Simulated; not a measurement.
# Which axis? Three views of NbAgO₃

NbAgO₃ in the trigonal space group R3m, with a = 5.596 Å and c = 6.870 Å. The picture shows the structure after relaxing cell and atoms with PBEsol.

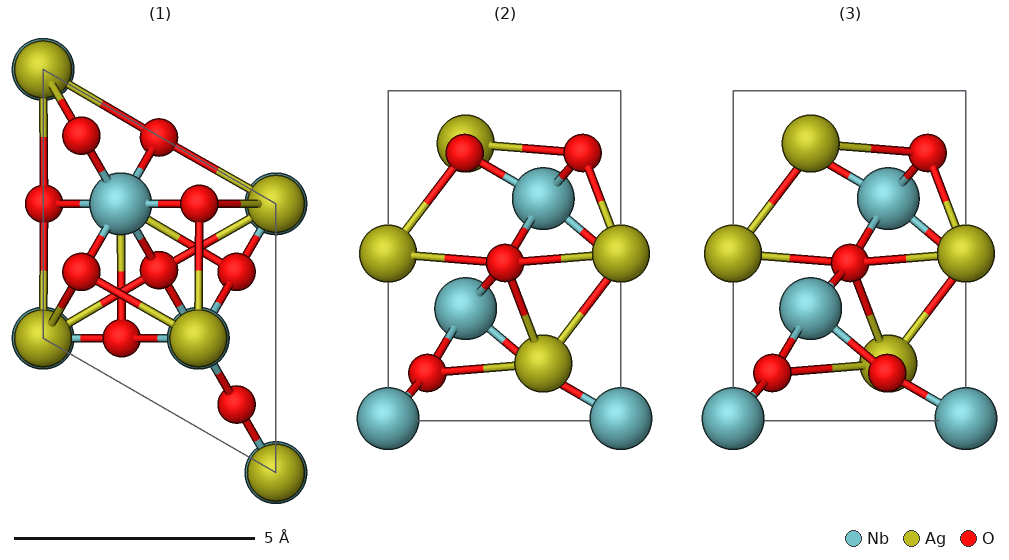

## Questions

1. Which panel looks down c?

## Answers

1. Panel (1). Down c the outline of a hexagonal cell is a rhombus with angles of 60° and 120°, 5.60 Å on a side. The other two show rectangles of 4.85 by 6.87 Å, since a and b make an angle of 120° and so one of them is seen foreshortened.

Atoms that lie behind one another merge in such a view: the 21 balls drawn show at 14 places down a, 14 places down b and 15 places down c.

The run says nothing on whether this crystal structure is the stable one.

Run time: 9.9 s on 4 threads of Arm Neoverse V2, shared host (cell relaxation, PBEsol, NbAgO3, 5 atoms, k-mesh 9×9×9, cutoff 420 eV).
